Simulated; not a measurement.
# EuZrF4: a trial structure relaxed, part 2 of 4

Where does this trial cell of EuZrF4 go when cell and atoms are let free?

DFT PBE, scalar-relativistic, plane waves, PAW. The steps go on from the part before.

### Step 3. Coarse relaxation

Input file input.yaml:

```yaml
crystal:
  lattice:
    - [4.19170203, 0.0, 0.0]
    - [0.0, 4.19170203, 0.0]
    - [0.0, 0.0, 5.95579605]
  atoms:
    - { symbol: Eu, position: [0.5, 0.5, 0.0], spin: 7.0 }
    - { symbol: Zr, position: [0.0, 0.0, 0.5] }
    - { symbol: F, position: [0.0, 0.5, 0.257945] }
    - { symbol: F, position: [0.5, 0.0, 0.257945] }
    - { symbol: F, position: [0.0, 0.5, 0.742055] }
    - { symbol: F, position: [0.5, 0.0, 0.742055] }
basis:
  ecutwfc: 420
kpoints:
  mp_grid: { grid: [4, 4, 4] }
hamiltonian:
  xc: pbe
scf:
  occupations: { method: gaussian, width: 0.1 }
  lower_state_search: "off"
output:
  forces: true
  stress: true
  eigenvalues: true
  populations: true
magnetization:
  spin_polarized: true
relax:
  adjacent_minimum: "off"
  f_tol: 0.04
  max_steps: 70
  cell: { stress_tol: 0.4 }
```

Run with:

```
> dft run input.yaml --threads 1 --pin off --max-ram 2560MiB --backend cpu --events-out ev --progress --plain --runs-dir out
```

What it wrote:

```text
Warning: RAYON_NUM_THREADS=1 ignored (pool sized by the plan → 1); use --threads N
Eu: projections on atomic orbitals take those of the free atom [Kr 4d10] 4f7 5s2 5p6 5d0 6s2, of charge +0.00 (hamiltonian.pseudopotentials.projection_atoms); the dataset's partial waves leave at most 1.0e-3 of an orbital's norm unspanned inside its sphere
Engine: dft, aarch64-unknown-linux-gnu
Pseudopotentials: kind: paw
Pseudopotential: Eu, paw, valence charge 17, recommended cutoff 420 eV (normal), Eu.paw
Pseudopotential: Zr, paw, valence charge 12, recommended cutoff 420 eV (normal), Zr.paw
Pseudopotential: F, paw, valence charge 7, recommended cutoff 420 eV (normal), F.paw
Functional definition: PBE
  parameter kappa = 0.804
  parameter beta = 0.06672455060314922
  exchange = pbe_x(kappa = kappa, mu = beta*pi^2/3)
  correlation = pbe_c(beta = beta)
Crystal: 6 atoms, lattice volume = 104.646 Å³
Basis set: ecut = 420 eV, 1999 PW (Γ), exchange–correlation on 60×60×80 points (8 copies of the dense FFT grid, shifted against one another)
Bands: 39, of which v1, the nominal top of the filled ones, is band 29 counted from 1 (28 counted from 0)
Symmetry: 16 space group operations
Space group: P4/mmm (ITA 123), of the structure as read, at distance tolerance 4.7e-5 Å
Magnetic group: BNS 123.339 (UNI 999), of the structure as read, at distance tolerance 4.7e-5 Å
k-points: 18 of 64
Non-local potential: Eu, projectors of the file, l = 0: 3, l = 1: 2, l = 2: 2, l = 3: 3
Non-local potential: Zr, projectors of the file, l = 0: 3, l = 1: 2, l = 2: 2, l = 3: 2
Non-local potential: F, projectors of the file, l = 0: 2, l = 1: 2, l = 2: 1
PAW form: soft (Blöchl's): semilocal exchange-correlation on the pseudo side does not see the compensation charge
PAW one-centre angular grid: Eu, 590 points (default); XC on 64 Gauss nodes
PAW one-centre angular grid: Zr, 590 points (default); XC on 64 Gauss nodes
PAW one-centre angular grid: F, 110 points (default); XC on 64 Gauss nodes
Initial density: superposition of atomic densities (chi_scale 0.1, normalization cell, long waves kept (reshape's long-wave potential 0.35 eV rms))
Starting moments: Σ|m| = 7 μB on 1 of 6 sites
Initial wavefunctions: pseudopotential atomic-orbital guess
Functional: x = pbe(κ = 0.804, μ = 0.2195149727645171), c = pbe(β = 0.06672455060314922)
SCF iter   1: F=—  HF=-16208.526043 eV  |F-HF|=—  |Δ(HF+E_count)|=         —  Δρ=4.62e-1 (↑4.62e-1 ↓2.05e-1)  dr2=7.44e2  dr2_m=2.46e1  M=0.003 μB ∫|m|=0.316 μB  β_m=0.30  ethr=3.10e-3  ⟨swp⟩=5.8  Hψ=4818  notcnv=0
preconditioner: auto → Resta (q_TF=auto, 2.466 Å⁻¹)  ε∞=5.5  [insulator: Δε(μ)=0.312 eV  Ē_g=11.727 eV  σ=0.100 eV  W_gap=0.97  n_scr=28 (ndim 8)  ℏωp=24.9 eV  f_vac=0.009  D(μ)=0.19/eV (n_scr^D=0)  ε∞_Penn≈5.5]
spin=Collinear: Resta preconditioning applied to the charge; magnetization (m = ρ↑ − ρ↓) channel mixes plain (no charge-response kernel on spin).
SCF iter   2: F=—  HF=-16378.895821 eV  |F-HF|=—  |Δ(HF+E_count)|=    1.70e2  Δρ=6.00e-1 (↑3.99e-1 ↓6.00e-1)  dr2=1.09e3  dr2_m=1.20e1  M=0.724 μB ∫|m|=0.732 μB  β_m=0.30  ethr=3.10e-3  ⟨swp⟩=4.9  Hψ=4602  notcnv=0  defer=86
preconditioner: auto → Kerker (q_TF=auto, 2.466 Å⁻¹)  [metal: Δε(μ)=0.010 eV  Ē_g=17.881 eV  σ=0.100 eV  W_gap=0.06  n_scr=28 (ndim 8)  ℏωp=26.4 eV  f_vac=0.023  D(μ)=21.12/eV (n_scr^D=370)]
spin=Collinear: Kerker preconditioning applied to the charge; magnetization (m = ρ↑ − ρ↓) channel mixes plain (no charge-response kernel on spin).
SCF iter   3: F=—  HF=-16196.814122 eV  |F-HF|=—  |Δ(HF+E_count)|=    1.82e2  Δρ=3.15e-1 (↑3.15e-1 ↓5.27e-2)  dr2=9.96e1  dr2_m=2.84e1  M=5.000 μB ∫|m|=5.053 μB  β_m=1.00  ethr=3.10e-3  ⟨swp⟩=5.1  Hψ=3745  notcnv=0  defer=77
SCF iter   4: F=—  HF=-16186.948127 eV  |F-HF|=—  |Δ(HF+E_count)|=    9.87e0  Δρ=1.86e-1 (↑1.86e-1 ↓5.79e-2)  dr2=1.89e1  dr2_m=1.39e1  M=6.048 μB ∫|m|=6.330 μB  β_m=1.00  ethr=3.10e-3  ⟨swp⟩=3.7  Hψ=3269  notcnv=0  defer=58
SCF iter   5: F=—  HF=-16187.198980 eV  |F-HF|=—  |Δ(HF+E_count)|=   2.51e-1  Δρ=2.53e-1 (↑2.53e-1 ↓8.54e-2)  dr2=1.79e2  dr2_m=8.01e0  M=3.387 μB ∫|m|=3.519 μB  β_m=0.30  ethr=3.10e-3  ⟨swp⟩=4.0  Hψ=3291  notcnv=0  defer=45
SCF iter   6: F=—  HF=-16187.059353 eV  |F-HF|=—  |Δ(HF+E_count)|=   1.40e-1  Δρ=1.10e-1 (↑1.10e-1 ↓8.38e-2)  dr2=1.02e0  dr2_m=8.95e0  M=6.610 μB ∫|m|=7.353 μB  β_m=1.00  ethr=3.10e-3  ⟨swp⟩=3.8  Hψ=2875  notcnv=0  defer=36
SCF iter   7: F=—  HF=-16184.776090 eV  |F-HF|=—  |Δ(HF+E_count)|=    2.28e0  Δρ=3.05e-2 (↑3.05e-2 ↓1.35e-2)  dr2=3.04e0  dr2_m=1.82e-1  M=6.250 μB ∫|m|=7.809 μB  β_m=1.00  ethr=1.79e-3  ⟨swp⟩=3.7  Hψ=3293  notcnv=0  defer=62
SCF iter   8: F=—  HF=-16188.341490 eV  |F-HF|=—  |Δ(HF+E_count)|=    3.57e0  Δρ=3.92e-2 (↑3.92e-2 ↓1.56e-2)  dr2=1.83e0  dr2_m=4.23e-1  M=5.222 μB ∫|m|=8.737 μB  β_m=1.00  ethr=1.79e-3  ⟨swp⟩=3.4  Hψ=2868  notcnv=0  defer=67
SCF iter   9: F=—  HF=-16190.133884 eV  |F-HF|=—  |Δ(HF+E_count)|=    1.79e0  Δρ=3.21e-2 (↑3.21e-2 ↓6.62e-3)  dr2=1.40e0  dr2_m=2.06e-1  M=5.085 μB ∫|m|=8.884 μB  β_m=1.00  ethr=1.79e-3  ⟨swp⟩=2.5  Hψ=2912  notcnv=0  defer=69
SCF iter  10: F=—  HF=-16190.653022 eV  |F-HF|=—  |Δ(HF+E_count)|=   5.19e-1  Δρ=2.57e-2 (↑2.57e-2 ↓4.83e-3)  dr2=9.10e-1  dr2_m=1.32e-1  M=5.038 μB ∫|m|=8.930 μB  β_m=1.00  ethr=1.79e-3  ⟨swp⟩=2.8  Hψ=2500  notcnv=0  defer=75
SCF iter  11: F=—  HF=-16190.755819 eV  |F-HF|=—  |Δ(HF+E_count)|=   1.03e-1  Δρ=1.66e-2 (↑1.66e-2 ↓3.11e-3)  dr2=4.66e-1  dr2_m=5.66e-2  M=5.043 μB ∫|m|=8.918 μB  β_m=0.30  ethr=1.60e-3  ⟨swp⟩=3.2  Hψ=2559  notcnv=0  defer=102
Mixer restart at iter 11: flushing history
spin-set hold released at iteration 11 (site moments contracting): the magnetisation degrees of freedom join the quasi-Newton model from the next iteration; the mixer history was flushed
SCF iter  12: F=—  HF=-16190.763315 eV  |F-HF|=—  |Δ(HF+E_count)|=   7.50e-3  Δρ=8.39e-3 (↑8.39e-3 ↓2.39e-3)  dr2=2.04e-1  dr2_m=1.17e-2  M=5.033 μB ∫|m|=8.919 μB  β_m=0.48  ethr=8.18e-4  ⟨swp⟩=4.4  Hψ=2577  notcnv=0  defer=127
SCF iter  13: F=—  HF=-16190.797590 eV  |F-HF|=—  |Δ(HF+E_count)|=   3.43e-2  Δρ=2.41e-3 (↑2.41e-3 ↓1.97e-3)  dr2=5.46e-2  dr2_m=6.02e-4  M=5.030 μB ∫|m|=8.919 μB  β_m=0.55  ethr=3.58e-4  ⟨swp⟩=3.7  Hψ=2432  notcnv=0  defer=127
SCF iter  14: F=—  HF=-16190.802088 eV  |F-HF|=—  |Δ(HF+E_count)|=   4.50e-3  Δρ=6.86e-3 (↑6.86e-3 ↓2.33e-3)  dr2=3.91e-2  dr2_m=1.41e-2  M=4.907 μB ∫|m|=8.909 μB  β_m=0.78  ethr=9.58e-5  ⟨swp⟩=3.0  Hψ=2182  notcnv=0  defer=128
SCF iter  15: F=—  HF=-16190.800504 eV  |F-HF|=—  |Δ(HF+E_count)|=   1.58e-3  Δρ=1.12e-3 (↑1.12e-3 ↓6.35e-4)  dr2=7.14e-3  dr2_m=1.83e-4  M=4.975 μB ∫|m|=8.924 μB  β_m=0.81  ethr=6.86e-5  ⟨swp⟩=3.4  Hψ=2363  notcnv=0  defer=130
SCF iter  16: F=—  HF=-16190.801362 eV  |F-HF|=—  |Δ(HF+E_count)|=   8.59e-4  Δρ=1.55e-3 (↑1.55e-3 ↓5.71e-4)  dr2=6.89e-3  dr2_m=4.70e-4  M=4.979 μB ∫|m|=8.925 μB  β_m=0.90  ethr=1.25e-5  ⟨swp⟩=1.6  Hψ=1409  notcnv=0  defer=128
SCF iter  17: F=—  HF=-16190.801658 eV  |F-HF|=—  |Δ(HF+E_count)|=   2.96e-4  Δρ=1.84e-4 (↑1.84e-4 ↓1.70e-4)  dr2=2.86e-4  dr2_m=3.82e-6  M=4.948 μB ∫|m|=8.923 μB  β_m=0.92  ethr=1.21e-5  ⟨swp⟩=1.4  Hψ=1292  notcnv=0  defer=128
SCF iter  18: F=—  HF=-16190.801828 eV  |F-HF|=—  |Δ(HF+E_count)|=   1.70e-4  Δρ=4.85e-4 (↑4.85e-4 ↓1.90e-4)  dr2=4.65e-4  dr2_m=6.03e-5  M=4.938 μB ∫|m|=8.923 μB  β_m=0.92  ethr=5.02e-7  ⟨swp⟩=2.1  Hψ=1957  notcnv=0  defer=128
SCF iter  19: F=—  HF=-16190.801831 eV  |F-HF|=—  |Δ(HF+E_count)|=   2.40e-6  Δρ=3.95e-4 (↑3.95e-4 ↓1.11e-4)  dr2=2.69e-4  dr2_m=3.78e-5  M=4.940 μB ∫|m|=8.923 μB  β_m=0.83  ethr=5.02e-7  ⟨swp⟩=1.6  Hψ=1387  notcnv=0  defer=128
SCF iter  20: F=—  HF=-16190.801812 eV  |F-HF|=—  |Δ(HF+E_count)|=   1.89e-5  Δρ=1.03e-4 (↑1.03e-4 ↓2.82e-5)  dr2=2.10e-5  dr2_m=2.65e-6  M=4.945 μB ∫|m|=8.923 μB  β_m=0.91  ethr=4.73e-7  ⟨swp⟩=1.2  Hψ=1278  notcnv=0  defer=128
SCF iter  21: F=—  HF=-16190.801776 eV  |F-HF|=—  |Δ(HF+E_count)|=   3.58e-5  Δρ=6.55e-5 (↑6.55e-5 ↓1.53e-5)  dr2=6.58e-6  dr2_m=1.07e-6  M=4.946 μB ∫|m|=8.923 μB  β_m=0.96  ethr=3.68e-8  ⟨swp⟩=1.6  Hψ=1541  notcnv=0  defer=128
SCF iter  22: F=—  HF=-16190.801776 eV  |F-HF|=—  |Δ(HF+E_count)|=   4.97e-8  Δρ=1.87e-5 (↑1.87e-5 ↓6.64e-6)  dr2=6.45e-7  dr2_m=8.97e-8  M=4.947 μB ∫|m|=8.923 μB  β_m=0.98  ethr=1.15e-8  ⟨swp⟩=1.9  Hψ=1433  notcnv=0  defer=128
iter 23 did not close the SCF: its close was put off until two iterations running show no level that it waits for move by more than its bar (scf_convergence_deferred on its scf_iter line)
SCF iter  23: F=-16190.801776 eV  HF=-16190.801776 eV  |F-HF|=1.41e-9  |Δ(HF+E_count)|=   4.62e-8  Δρ=2.59e-6 (↑2.59e-6 ↓1.51e-6)  dr2=2.60e-8  dr2_m=1.32e-9  M=4.946 μB ∫|m|=8.923 μB  β_m=0.99  ethr=1.75e-10  ⟨swp⟩=11.5  Hψ=7647  notcnv=0
iter 24 did not close the SCF: its close was put off until two iterations running show no level that it waits for move by more than its bar (scf_convergence_deferred on its scf_iter line)
SCF iter  24: F=-16190.801776 eV  HF=-16190.801776 eV  |F-HF|=4.46e-8  |Δ(HF+E_count)|=   1.49e-8  Δρ=5.35e-6 (↑5.35e-6 ↓1.54e-6)  dr2=4.72e-8  dr2_m=7.12e-9  M=4.947 μB ∫|m|=8.923 μB  β_m=0.87  ethr=4.55e-11  ⟨swp⟩=2.5  Hψ=4416  notcnv=0
SCF iter  25: F=-16190.801776 eV  HF=-16190.801776 eV  |F-HF|=5.53e-9  |Δ(HF+E_count)|=   1.19e-9  Δρ=1.96e-6 (↑1.96e-6 ↓6.97e-7)  dr2=7.17e-9  dr2_m=1.01e-9  M=4.947 μB ∫|m|=8.923 μB  ethr=4.55e-11  ⟨swp⟩=2.0  Hψ=3150  notcnv=0
SCF 1 converged in 25 iterations: F = -16190.801776 eV  dr2 = 7.17e-9
relax step   1: F+E_penalty+E_count = -16190.80177622 eV  Δ(F+E_penalty+E_count) = +0.000e0 eV  max|allowed force component| = 3.532e-1 eV/Å  Δτ_max = 0.0000 Å  P = -8.233 GPa  Ω = 104.646 Å³  (25 SCF iters, dr2 threshold 1.00e-7 eV, accepted)
[... from here on, the SCF cycles and remarks between the steps are left out ...]
relax step   2: F+E_penalty+E_count = -16191.29907114 eV  Δ(F+E_penalty+E_count) = -4.973e-1 eV  max|allowed force component| = 1.759e-1 eV/Å  Δτ_max = 0.0585 Å  P = -1.093 GPa  Ω = 92.539 Å³  energy of the carried Pulay correction = +4.136e-2 eV  (11 SCF iters, dr2 threshold 6.00e-7 eV, accepted)
relax step   3: F+E_penalty+E_count = -16191.31581249 eV  Δ(F+E_penalty+E_count) = -1.674e-2 eV  max|allowed force component| = 9.242e-2 eV/Å  Δτ_max = 0.0406 Å  P = +0.465 GPa  Ω = 90.736 Å³  energy of the carried Pulay correction = +4.796e-2 eV  (9 SCF iters, dr2 threshold 6.00e-7 eV, accepted)
relax step   4: F+E_penalty+E_count = -16191.31845083 eV  Δ(F+E_penalty+E_count) = -2.638e-3 eV  max|allowed force component| = 2.709e-2 eV/Å  Δτ_max = 0.0053 Å  P = +0.110 GPa  Ω = 91.138 Å³  energy of the carried Pulay correction = +4.648e-2 eV  (7 SCF iters, dr2 threshold 6.00e-7 eV, accepted)
relax step   5: F+E_penalty+E_count = -16191.29712067 eV  Δ(F+E_penalty+E_count) = +2.133e-2 eV  max|allowed force component| = 2.646e-2 eV/Å  Δτ_max = 0.0000 Å  P = -0.409 GPa  Ω = 91.138 Å³  stress off target by 5.16e-1 GPa  SCF on the basis re-selected at this cell (its energy is not comparable with the rows above)  (7 SCF iters)
relax step   6: F+E_penalty+E_count = -16191.29988737 eV  Δ(F+E_penalty+E_count) = -2.767e-3 eV  max|allowed force component| = 5.969e-3 eV/Å  Δτ_max = 0.0054 Å  P = +0.043 GPa  Ω = 90.657 Å³  energy of the carried Pulay correction = +1.773e-3 eV  (7 SCF iters, dr2 threshold 6.00e-7 eV, accepted)
relax step   7: F+E_penalty+E_count = -16191.29843230 eV  Δ(F+E_penalty+E_count) = +1.455e-3 eV  max|allowed force component| = 5.906e-3 eV/Å  Δτ_max = 0.0000 Å  P = +0.017 GPa  Ω = 90.657 Å³  stress off target by 3.02e-2 GPa  SCF on the basis re-selected at this cell (its energy is not comparable with the rows above)  (6 SCF iters)
basis re-selected at this cell: Δ(F+E_penalty+E_count) = +1.455e-3 eV, ΔP = -0.026 GPa vs the last step (what re-selecting the basis moved, of the pressure what is left beyond the Pulay correction that the steps carried, after the strain that the cell walked since its last selection, with what the two solves' SCF thresholds leave and, on support functions, any second-order correction that the steps lacked; it is no measure of the basis error at this ecutwfc). This SCF's stress stands 3.02e-2 GPa from its target on what of the cell is left free (relax.cell.stress_tol is 4.00e-1 GPa) and its largest allowed force component is 5.91e-3 eV/Å (relax.f_tol is 4.00e-2 eV/Å): within both
SCF converged after 6 iterations
Magnetization: 5.0613 μB (31.0306 up, 25.9694 down)
Absolute magnetization: 8.8004 μB (∫|ρ↑−ρ↓|, with the PAW one-centre terms)
Spin contamination: 1.8929 ħ² per cell (⟨S²⟩ above its minimum at these occupations)
Per-site moments (μB) at R_I (Å): [(6.719381452523174, 1.0421001407762671), (-0.9033993141897538, 0.9817490612386092), (-0.030162773911853177, 0.9817490612386092), (-0.03016277391185258, 0.9817490612386092), (-0.030162773911853052, 0.9817490612386092), (-0.030162773911852674, 0.9817490612386092)]
Free energy (F): -16191.298432 eV
Harris-Foulkes:  -16191.298432 eV  (|F-HF|=1.82e-11)
Internal energy: -16191.292236 eV  (E = F + TS)
E sigma→0 (E₀):  -16191.295334 eV
Entropy (-TS):   -0.006197 eV (-1.033 meV/atom)
Fermi energy:    11.878228 eV
--- Per-component energies (eV) ---
  E_band       = -201.855662
  E_kinetic    = 1511.022463
  E_local      = -4810.252111  (includes V_loc(G=0)·N_el)
  E_nonlocal   = 857.954667
  E_hartree    = 1807.910692
  E_xc         = -658.095018
  E_vxc        = -802.895419  (∫ρ·V_xc dr)
  E_paw        = -10149.311279  (= ΣΔE_a)
  E_vpaw       = -573.514813  (= ΣTr[D̂ρ^β])
  E_aug_tail   = 0.008358  (compensation charges beyond the density's cutoff)
  E_ewald      = -4750.530007
  E_smearing   = -0.006197  (= −TS)
  E_closure    = 0.000000  (closes the sum)
  Σ components = -16191.298432   (vs F -16191.298432, Δ=0.00e0)
--- Forces (eV/Å), atoms counted from 1 ---
  atom   1  Eu     0.00000000    -0.00000000     0.00000000
  atom   2  Zr     0.00000000     0.00000000     0.00000000
  atom   3  F      0.00000000     0.00000000    -0.00590630
  atom   4  F      0.00000000     0.00000000    -0.00590630
  atom   5  F      0.00000000     0.00000000     0.00590630
  atom   6  F      0.00000000     0.00000000     0.00590630
  max |Σ_I F_I| component: 5.42e-20 eV/Å
--- Stress (GPa, compression-positive) ---
        0.030207       0.000000       0.000000
        0.000000       0.030207       0.000000
        0.000000       0.000000      -0.009087
  P = ⅓ Tr σ = 0.0171 GPa (0.171 kbar)
--- Band table (eV; the first three rows and the last of 36) ---
  k-point 0 ↑: bands = ["-38.0707", "-30.1424", "-16.5778", "-16.0058", "-16.0058", "-14.8258", "-14.5004", "-14.1877", "-14.1749", "-9.0192", "-9.0192", "-8.6892", "2.4022", "2.7698", "2.8282", "2.8282", "3.5334", "3.5334", "4.4843", "4.4843", "4.6111", "4.6111", "4.8116", "4.9318", "11.4242", "11.4281", "11.4281", "11.4647", "11.5082", "11.5389", "11.5389", "11.5912", "12.6998", "13.4205", "13.7133", "13.7979", "15.1259", "15.1259", "15.3667"]
[... 3 lines left out ...]
--- Relaxed structure (5 steps of the walk, 5 accepted, 2 SCFs on fresh bases) ---
  F+E_penalty+E_count = -16191.29843230 eV   max|allowed force component| = 5.906e-3 eV/Å   (the final SCF, on the basis selected at the relaxed cell)
  cell:  # Å, volume = 90.6566 Å³
    - [4.019413731074771, 0.0, 0.0]
    - [0.0, 4.019413731074771, 0.0]
    - [0.0, 0.0, 5.611436212631755]
  atoms:
    - { symbol: Eu, position: [0.5, 0.5, -4.1262744789598304e-19] }
    - { symbol: Zr, position: [-1.2898452811690161e-34, 4.6424857986417275e-35, 0.5] }
    - { symbol: F, position: [-2.6969492242624878e-34, 0.5, 0.2727964502524969] }
    - { symbol: F, position: [0.5, 3.350247483555887e-36, 0.2727964502524969] }
    - { symbol: F, position: [-5.288604956184649e-35, 0.5, 0.7272035497475032] }
    - { symbol: F, position: [0.5, 3.350247483555887e-36, 0.7272035497475032] }
--- Löwdin populations: 6 sites ---
  site symbol       q [e]    m [muB]
     0     Eu     16.2456     6.9018
     1     Zr     10.9178    -1.7639
     2      F      7.4309    -0.0173
     3      F      7.4309    -0.0173
     4      F      7.4309    -0.0173
     5      F      7.4309    -0.0173
  spilling = 0.001983 (of n_electrons = 57.000000)
```

Wall time 2.3 min (1 thread of Arm Neoverse N1, shared host); peak memory 0.53 GiB.

Relaxation path:

```csv
step,E - E(step 1) (eV/cell),largest force component (eV/Å),pressure (GPa),volume (Å³)
1,0.0000,0.3532,-8.23,104.65
2,-0.4973,0.1759,-1.09,92.54
3,-0.5140,0.0924,0.47,90.74
4,-0.5167,0.0271,0.11,91.14
5,-0.4953,0.0265,-0.41,91.14
6,-0.4981,0.0060,0.04,90.66
7,-0.4967,0.0059,0.02,90.66
```

Step 1 is the start. Steps 5, 7 each repeat the geometry before them on a plane-wave basis chosen anew, so the energy can jump there without any move.

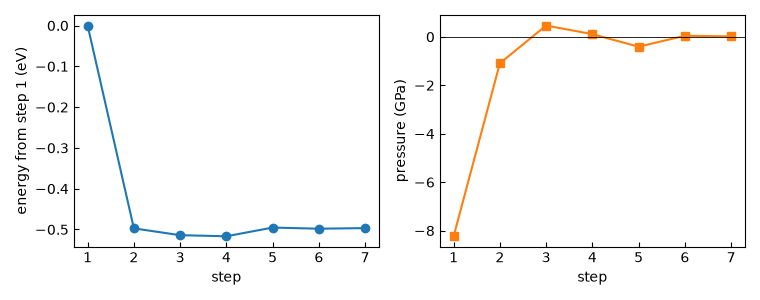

Energy and pressure along the relaxation.

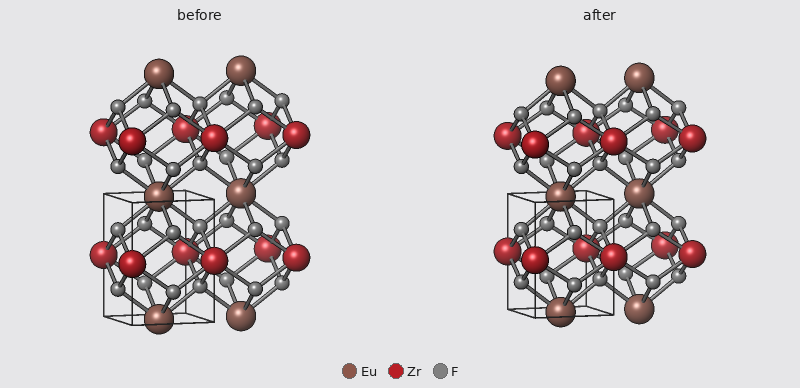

The structure before (left) and after (right) the relaxation, drawn at the same scale.

|  | before | after | change |
| --- | --- | --- | --- |
| a (Å) | 4.192 | 4.019 | -4.1 % |
| b (Å) | 4.192 | 4.019 | -4.1 % |
| c (Å) | 5.956 | 5.611 | -5.8 % |
| volume (Å³/atom) | 17.44 | 15.11 | -13.4 % |
| shortest distance (Å) | 2.544 | 2.380 | -6.4 % |
| space group (0.01 Å) | P4/mmm | P4/mmm | same |

The run keeps the 16 symmetry operations of the start, so it could not have lowered the symmetry.

By site:

```tsv
atom	moment in the atom's sphere (μB)	Löwdin electrons
Eu1	6.72	16.25
Zr2	-0.90	10.92
F3	-0.03	7.43
F4	-0.03	7.43
F5	-0.03	7.43
F6	-0.03	7.43
```

(Continued in part 3 of 4.)
